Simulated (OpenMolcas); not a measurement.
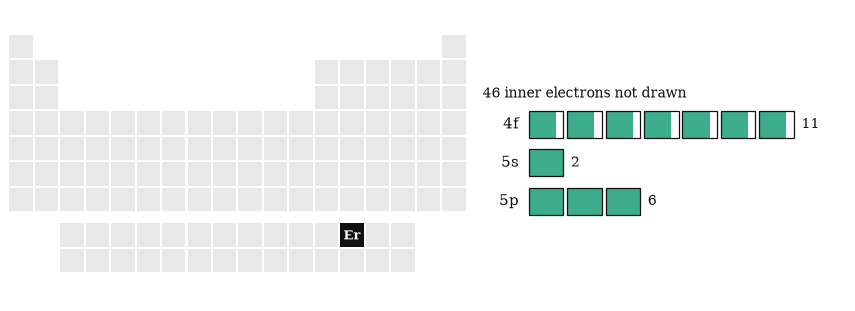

Left, the place of erbium in the periodic table; right, the outer shells of the leading configuration of the lowest level: a box for each of the 2l + 1 orbitals, shaded by the share of the shell that is filled, with the electron count at the right.

# Multiconfigurational calculation: Er³⁺ (part 1 of 2)

System: Er³⁺, among 7 point charges of −0.5 e at 2.67 Å, pentagonal bipyramid (D5h), axial distortion 0.88, whose field is part of the energies.
Method: state-averaged CASSCF, active space 11 electrons in the shell 4f, basis ANO-RCC-VDZP, DKH2 scalar Hamiltonian, spin-orbit coupling by RASSI with atomic mean-field integrals (OpenMolcas).

## The input
```
&GATEWAY
Coord
1

Er 0.0 0.0 0.0
Basis=ANO-RCC-VDZP
Group=NoSym
NoMove
AngMom=0.0 0.0 0.0
AMFI
XField
7 Angstrom 0
2.670000 0.000000 0.000000 -0.500000
0.825075 2.539321 0.000000 -0.500000
-2.160075 1.569387 0.000000 -0.500000
-2.160075 -1.569387 0.000000 -0.500000
0.825075 -2.539321 0.000000 -0.500000
0.000000 0.000000 2.349600 -0.500000
0.000000 0.000000 -2.349600 -0.500000
&SEWARD
&RASSCF
FileOrb=start.orb
Symmetry=1
Spin=4
nActEl=11 0 0
Inactive=27
Ras2=7
CIRoot=35 35 1
SDav=35
CIMx=300
Iter=120 100
PrWF=0.3
OrbListing=Nothing
MaxOrb=0
>>> COPY $Project.JobIph JOB001
&RASSCF
FileOrb=start.orb
Symmetry=1
Spin=2
nActEl=11 0 0
Inactive=27
Ras2=7
CIRoot=112 112 1
SDav=112
CIMx=300
Iter=120 100
PrWF=0.3
OrbListing=Nothing
MaxOrb=0
CIOnly
>>> COPY $Project.JobIph JOB002
&RASSI
NrOfJobIphs=2 30 73
1 2 3 4 5 6 7 8 9 10 11 12 13 14 15 16 17 18 19 20 21 22 23 24 25 26 27
28 29 30
1 2 3 4 5 6 7 8 9 10 11 12 13 14 15 16 17 18 19 20 21 22 23 24 25 26 27
28 29 30 31 32 33 34 35 36 37 38 39 40 41 42 43 44 45 46 47 48 49 50 51
52 53 54 55 56 57 58 59 60 61 62 63 64 65 66 67 68 69 70 71 72 73
IphNames
JOB001
JOB002
EJob
SpinOrbit
DIPRint=1.0
SOCoupling=1000.0
Subsets=2
Property=9
'ANGMOM' 1 'ANGMOM' 2 'ANGMOM' 3 'MLTPL  1' 1 'MLTPL  1' 2 'MLTPL  1' 3
'AMFI' 1 'AMFI' 2 'AMFI' 3
SOProperty=3
'ANGMOM' 1 'ANGMOM' 2 'ANGMOM' 3
```

The file start.orb holds starting orbitals from an earlier step. A driver script formed the levels outside the program, from RASSI's spin-orbit matrix and the active-space energies, averaged over the components of each term or state.

Command:
```bash
OMP_NUM_THREADS=1 MOLCAS_MEM=2252 MOLCAS_PROJECT=a pymolcas a.inp > a.log  # once for each step of the input, in one work folder
```

## Log (extracts)
```
--- SEWARD ---
Basis set label: ER.ANO-RCC...7S6P4D2F1G.

      Electronic valence basis set:
      ------------------
      Associated Effective Charge  68.000000 au
      Associated Actual Charge     68.000000 au
      Nuclear Model: Point charge

      Shell  nPrim  nBasis  Cartesian Spherical Contaminant
         s      25       7        X
         p      22       6        X
         d      15       4                 X
         f      11       2                 X
         g       4       1                 X
                  Relativistic Douglas-Kroll-Hess integrals:
                    - DKH order of Hamiltonian: 2
                    - DKH order of Properties : 0
                  Atomic mean-field integrals
--- RASSCF ---
Wave function specifications:
      -----------------------------

      Number of closed shell electrons          54
      Number of electrons in active shells      11
      Max number of holes in RAS1 space          0
      Max nr of electrons in RAS3 space          0
      Number of inactive orbitals               27
      Number of active orbitals                  7
      Number of secondary orbitals              34
      Spin quantum number                      1.5
      State symmetry                             1
Orbital specifications:
      -----------------------

      Symmetry species                           1
                                                 a
      Frozen orbitals                            0
      Inactive orbitals                         27
      Active orbitals                            7
      RAS1 orbitals                              0
      RAS2 orbitals                              7
      RAS3 orbitals                              0
      Secondary orbitals                        34
      Deleted orbitals                           0
      Number of basis functions                 68
      Number of CSFs                            35
      Number of root(s) required                35
      Iter CI   SX   CI       RASSCF       Energy    max ROT     max BLB   max BLB  Level Ln srch  Step   QN
          iter iter root      energy       change     param      element    value   shift minimum  type update
 Nr of preliminary CI iterations:   1
      Total energies have been shifted. Add               -13000.00 au
        1   1    7    0   -74.87403430    0.00E+00  -6.57E-02   31  56 1  3.67E-01*  0.00   0.00    SX    NO
        2   1    8    0   -74.90672713   -3.27E-02* -7.25E-02   33  58 1 -3.65E-01*  0.01   0.00    SX    NO
        3   1    7    0   -74.88782155    1.89E-02* -7.30E-02   31  56 1  4.06E-01*  0.00   0.00    SX    NO
        4   1    8    0   -74.89379102   -5.97E-03*  7.45E-02   33  58 1 -3.79E-01*  0.03   0.00    SX    NO
        5   1    7    0   -74.87856229    1.52E-02*  4.04E-02   33  58 1  4.21E-01*  0.00   0.49    SX   YES
        6   1    7    0   -75.02540331   -1.47E-01*  2.76E-03   33  58 1 -2.59E-02*  0.00   0.94    QN   YES
        7   1    6    0   -75.02606417   -6.61E-04* -5.55E-04   33  58 1  5.53E-03*  0.00   0.85    QN   YES
        8   1    5    0   -75.02608797   -2.38E-05*  2.99E-05   25  40 1  1.56E-04*  0.00   1.02    QN   YES
        9   1    4    0   -75.02608802   -5.60E-08* -3.83E-06   25  40 1  2.22E-05   0.00   1.11    QN   YES
       10   1    3    0   -75.02608802   -6.69E-10  -6.16E-07   34  47 1 -8.20E-07   0.00   1.02    QN   YES
      Convergence after 10 iterations
       11   1    3    0   -75.02608802   -1.82E-11  -6.16E-07   28  43 1  3.68E-07   0.00   1.02    QN   YES
      Natural orbitals and occupation numbers for root  1
      sym 1:   1.500001   1.728938   1.500002   1.542124   1.499998   1.728938   1.499999
      Natural orbitals and occupation numbers for root  2
      sym 1:   1.499999   1.728938   1.499998   1.542124   1.500002   1.728938   1.500001
      Natural orbitals and occupation numbers for root  3
      sym 1:   1.091195   1.775316   1.224684   1.908805   1.224684   1.775316   2.000000
::    RASSCF root number  1 Total energy: -13075.10891638
::    RASSCF root number  2 Total energy: -13075.10891638
::    RASSCF root number  3 Total energy: -13075.10887274
::    RASSCF root number  4 Total energy: -13075.10887274
::    RASSCF root number  5 Total energy: -13075.10886770
::    RASSCF root number  6 Total energy: -13075.10886770
::    RASSCF root number  7 Total energy: -13075.10882883
::    RASSCF root number  8 Total energy: -13075.10882883
::    RASSCF root number  9 Total energy: -13075.10880586
::    RASSCF root number 10 Total energy: -13075.10880586
::    RASSCF root number 11 Total energy: -13075.10879957
::    RASSCF root number 12 Total energy: -13075.10850714
::    RASSCF root number 13 Total energy: -13075.10850714
::    RASSCF root number 14 Total energy: -13075.02625373
::    RASSCF root number 15 Total energy: -13075.02625373
::    RASSCF root number 16 Total energy: -13075.02617100
::    RASSCF root number 17 Total energy: -13075.02617100
::    RASSCF root number 18 Total energy: -13075.02609088
::    RASSCF root number 19 Total energy: -13075.02598669
::    RASSCF root number 20 Total energy: -13075.02598669
::    RASSCF root number 21 Total energy: -13075.02580549
::    RASSCF root number 22 Total energy: -13074.97906643
::    RASSCF root number 23 Total energy: -13074.97900047
::    RASSCF root number 24 Total energy: -13074.97900047
::    RASSCF root number 25 Total energy: -13074.97893501
::    RASSCF root number 26 Total energy: -13074.97893501
::    RASSCF root number 27 Total energy: -13074.97866228
::    RASSCF root number 28 Total energy: -13074.97866228
::    RASSCF root number 29 Total energy: -13074.97857152
::    RASSCF root number 30 Total energy: -13074.97857152
--- RASSCF ---
Wave function specifications:
      -----------------------------

      Number of closed shell electrons          54
      Number of electrons in active shells      11
      Max number of holes in RAS1 space          0
      Max nr of electrons in RAS3 space          0
      Number of inactive orbitals               27
      Number of active orbitals                  7
      Number of secondary orbitals              34
      Spin quantum number                      0.5
      State symmetry                             1
Orbital specifications:
      -----------------------

      Symmetry species                           1
                                                 a
      Frozen orbitals                            0
      Inactive orbitals                         27
      Active orbitals                            7
      RAS1 orbitals                              0
      RAS2 orbitals                              7
      RAS3 orbitals                              0
      Secondary orbitals                        34
      Deleted orbitals                           0
      Number of basis functions                 68
      Number of CSFs                           112
      Number of root(s) required               112
      Iter CI   SX   CI       RASSCF       Energy    max ROT     max BLB   max BLB  Level Ln srch  Step   QN
          iter iter root      energy       change     param      element    value   shift minimum  type update
 Nr of preliminary CI iterations:   1
        1   1    0    0-13074.90118327    0.00E+00   0.00E+00   29  54 1 -1.16E-02*  0.00   0.00    SX    NO
      Natural orbitals and occupation numbers for root  1
      sym 1:   1.606756   1.561570   1.546508   1.570330   1.546508   1.561570   1.606756
      Natural orbitals and occupation numbers for root  2
      sym 1:   1.606756   1.561570   1.546509   1.570330   1.546509   1.561570   1.606756
      Natural orbitals and occupation numbers for root  3
      sym 1:   1.580103   1.576069   1.589774   1.508108   1.589774   1.576069   1.580104
::    RASSCF root number  1 Total energy: -13075.02758962
::    RASSCF root number  2 Total energy: -13075.02758961
::    RASSCF root number  3 Total energy: -13075.02753542
::    RASSCF root number  4 Total energy: -13075.02753542
::    RASSCF root number  5 Total energy: -13075.02752415
::    RASSCF root number  6 Total energy: -13075.02751949
::    RASSCF root number  7 Total energy: -13075.02751948
::    RASSCF root number  8 Total energy: -13075.02751065
::    RASSCF root number  9 Total energy: -13075.02751065
::    RASSCF root number 10 Total energy: -13075.02751061
::    RASSCF root number 11 Total energy: -13075.02751061
::    RASSCF root number 12 Total energy: -13075.00074921
::    RASSCF root number 13 Total energy: -13075.00074921
::    RASSCF root number 14 Total energy: -13075.00054870
::    RASSCF root number 15 Total energy: -13075.00054870
::    RASSCF root number 16 Total energy: -13075.00050222
::    RASSCF root number 17 Total energy: -13075.00049748
::    RASSCF root number 18 Total energy: -13075.00049748
::    RASSCF root number 19 Total energy: -13075.00049679
::    RASSCF root number 20 Total energy: -13075.00049679
::    RASSCF root number 21 Total energy: -13074.98628932
::    RASSCF root number 22 Total energy: -13074.98628932
::    RASSCF root number 23 Total energy: -13074.98628931
::    RASSCF root number 24 Total energy: -13074.98628931
::    RASSCF root number 25 Total energy: -13074.98625853
::    RASSCF root number 26 Total energy: -13074.98625853
::    RASSCF root number 27 Total energy: -13074.98622841
::    RASSCF root number 28 Total energy: -13074.98622841
::    RASSCF root number 29 Total energy: -13074.98621649
::    RASSCF root number 30 Total energy: -13074.98621098
```

(Continued in part 2.) Outcome of the run: converged.

The OpenMolcas run behind this needed 30 s (wall time) on one thread (processor not recorded).
